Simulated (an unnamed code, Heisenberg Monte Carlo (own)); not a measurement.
# MnTlCl3: the spin model worked by hand

Task: from a short table of exchange couplings for MnTlCl3, derive the molecular field and what follows from it.

Method: PBEsol with U = 3.2 eV on Mn d; plane-wave spin-polarised DFT, collinear, default PAW files, exchange couplings from one run's states, in the unnamed code.

In doubt: couplings from runs with rigid moments are approximate, which bears on exchange couplings and what follows from them.

## 1. The starting structure

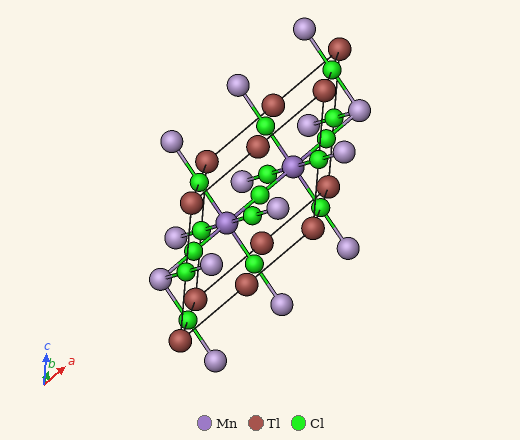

The cell as given, slightly off an axis (manganese light purple, thallium brown, chlorine green). Some periodic images of atoms are drawn too.

As a file:

```cif
data_structure
_symmetry_space_group_name_H-M 'Pm-3m'
_symmetry_Int_Tables_number 221
_cell_length_a 5.0693
_cell_length_b 5.0693
_cell_length_c 5.0693
_cell_angle_alpha 90.000
_cell_angle_beta 90.000
_cell_angle_gamma 90.000
_cell_volume 130.27
loop_
_atom_site_label
_atom_site_type_symbol
_atom_site_symmetry_multiplicity
_atom_site_Wyckoff_symbol
_atom_site_fract_x
_atom_site_fract_y
_atom_site_fract_z
_atom_site_occupancy
Mn1 Mn 1 b 0.50000 0.50000 0.50000 1
Tl1 Tl 1 a 0.00000 0.00000 0.00000 1
Cl1 Cl 3 c 0.00000 0.50000 0.50000 1
```

## 2. Given

input.yaml reads:

```yaml
crystal:
  lattice:
    - [10.138546, 0.0, 0.0]
    - [5.069273, 5.069273, 0.0]
    - [5.069273, 0.0, 5.069273]
  atoms:
    - { symbol: Mn, position: [0.75, 0.5, 0.5], spin: 4.4 }
    - { symbol: Mn, position: [0.25, 0.5, 0.5], spin: -4.4 }
    - { symbol: Tl, position: [0.0, 0.0, 0.0] }
    - { symbol: Tl, position: [0.5, 0.0, 0.0] }
    - { symbol: Cl, position: [0.5, 0.5, 0.5] }
    - { symbol: Cl, position: [0.0, 0.5, 0.5] }
    - { symbol: Cl, position: [0.0, 0.5, 0.0] }
    - { symbol: Cl, position: [0.5, 0.5, 0.0] }
    - { symbol: Cl, position: [0.0, 0.0, 0.5] }
    - { symbol: Cl, position: [0.5, 0.0, 0.5] }
magnetization:
  spin_polarized: true
kpoints:
  mp_grid: { grid: [3, 6, 6] }
  band_path:
    path:
      - [0.0, 0.0, 0.0]
      - [0.0, 0.5, 0.0]
      - [0.25, 0.625, 0.25]
      - [0.75, 0.75, 0.375]
      - [0.0, 0.0, 0.0]
      - [0.5, 0.5, 0.5]
      - [0.5, 0.75, 0.25]
    npoints: 11
hamiltonian:
  xc: pbesol
  hubbard:
    sites: [{ species: Mn, l: d, u_eff: 3.2, starting_ns: occupation_matrices }]
    projectors: ortho-atomic
scf:
  occupations: { method: fermi_dirac, width: 0.1 }
  lower_state_search: "off"
output:
  write_bands: true
  eigenstates:
    nscf_kmesh: { grid: [3, 6, 6] }
    top_band: c98
    exchange_couplings: { magnetic: [{ species: Mn }] }
checkpoint:
  read: ground.run
```

Command:

```console
$ dft run input.yaml --threads 4 --pin off --max-ram 8192MiB --backend cpu --events-out ev --progress --plain --runs-dir out
```

Numbers of over 12 decimals in the logs are rounded to 6 here.

What it wrote:

```text
[...]
k-point 0 ↑: bands = [... 45 lower, 3.4253, 3.4253, 3.4331, 3.4331, 7.5950, 8.1118, 8.1118, 8.1118, ... 12 higher]
  k-point 1 ↑: bands = [... 45 lower, 3.2698, 3.4269, 3.4283, 3.4316, 7.9415, 8.1162, 8.1319, 8.1319, ... 12 higher]
  k-point 2 ↑: bands = [... 45 lower, 2.9504, 3.1645, 3.4285, 3.4300, 7.8373, 7.9941, 8.1308, 8.2178, ... 12 higher]
  k-point 9 ↓: bands = [... 45 lower, 3.0611, 3.1708, 3.4177, 3.5725, 7.8508, 8.0612, 8.1683, 8.2195, ... 12 higher]
Occupation matrices written to <dir>
[key lines of the parts left out:]
SCF converged after 13 iterations
Magnetization: 0.0000 μB (49.0000 up, 49.0000 down)
Free energy (F): -36702.229788 eV
Fermi energy:    5.673856 eV
```

It took 2.5 min on 4 threads of Arm Neoverse V1, shared host; peak memory 2.4 GiB; 9.5 min of CPU time.

This run about the antiferromagnetic state, at constrained moments, gave the couplings below. The convention is E = −Σ J_ij e_i·e_j over ordered pairs of unit vectors, so every pair counts twice and J > 0 favours parallel moments. The Mn atoms that carry the moments see the same couplings, so one of them stands for all; s is +1 for neighbours whose moment is parallel in this state and −1 for opposed ones.

```
distance (Å)  neighbours z   s  J (meV)
        5.07             6  -1    -2.34
        7.17            12  +1   -0.118
```

Shells beyond 7.17 Å are left out: from this cut on the running sum stays, over the next shells, within 2.5 % of the sum out to 10.1 Å, so closeness to the program's value is partly built in; the exercise shows the formula.

## 3. Mean-field temperature

In mean field each spin sees h = 2 J₀ m along its own direction, with J₀ = Σ z s J (the 2 comes from counting each pair twice). For classical unit spins m = coth x − 1/x with x = h/k_BT, which is x/3 for small x, so order sets in at k_BT = 2 J₀/3.

| distance (Å) | z × s × J | term (meV) | running J₀ (meV) | 2 J₀/3k_B (K) |
| --- | --- | --- | --- | --- |
| 5.07 | 6 × (-1) × (-2.34) | 14.0 | 14.0 | 109 |
| 7.17 | 12 × (+1) × (-0.118) | -1.42 | 12.6 | 97.7 |

With k_B = 0.08617 meV/K: T = 2 × 12.62 / (3 × 0.08617) = 97.7 K. The program, summing all shells, gives 98.7 K.

## 4. Energies of other orders

The energy of a collinear order is −Σ z s J a spin, with the signs s of that order. Summed by program over every pair out to 10.1 Å, against the free energies of self-consistent runs at a smearing of 0.1 eV (meV a magnetic atom, above «antiferro q=(1/2,1/2,1/2) +−»; q in fractions of the reciprocal vectors of the smallest cell):

| typed order | from the couplings | self-consistent | largest moment (μB) |
| --- | --- | --- | --- |
| antiferro q=(0,1/2,1/2) +− | 7.56 | 8.80 | 4.44 |
| antiferro q=(0,0,1/2) +− | 16.8 | 20.8 | 4.45 |
| ferro + | 28.2 | 36.2 | 4.47 |

## 5. Results

| Item | Value |
| --- | --- |
| J₀ from the table | 12.6 meV |
| mean-field temperature by hand | 97.7 K |
| mean-field temperature of the program | 98.7 K |

In words: The table gives J₀ = 12.6 meV and a mean-field temperature of 97.7 K, 1.0 % from the program's value. Summed by distance, the neighbours at 5.07 Å support the order most, with 14.0 meV. The negative terms, 1 of 2, work against the order and lower J₀ by 1.42 meV together. The couplings miss the energies of the other orders by up to 22 %; leaving out the last 1 Å of pairs moves the sums by under 0.01 meV. Fluctuations lower the estimate: 62.0 K by Tyablikov, 64.0 K by Monte Carlo (own code), smoothed heat-capacity peak and 70.0 K by its susceptibility peak, against 98.7 K in mean field.

What this leaves open: In sibling runs with other settings (the kind of rotation and the functional; 5 of 5 at rigid moments) the mean-field temperature, where this order stays the lowest by its couplings, runs from 125 to 153 K. This exercise is set only for crystals whose listed pairs give the program's mean-field value within 4 %, so that agreement is no test of the method. Temperatures are for classical spins of fixed length. The cell is a computed entry of a database, at its computed volume; whether it is the phase that this substance takes at low temperature was not checked, so the results belong to this structure alone. The program's own search for lower states was off in the run that this rests on.

[Logs and program files are shortened in this print: banners, set-up blocks, solver, clock and traceback lines can be left out without a mark of their own.]

[Logs are printed without paths, hosts, clocks, repeated set-up lines and the standing remarks that a program may print on its own settings, such as how far it seeks lower states.]

[Hosts, paths, dates, database ids (printed as entryN), source tags and the programs' standing remarks are cut or masked in the printed files.]

[Where a cell is said to come from a database of computed structures, the database is the Materials Project.]
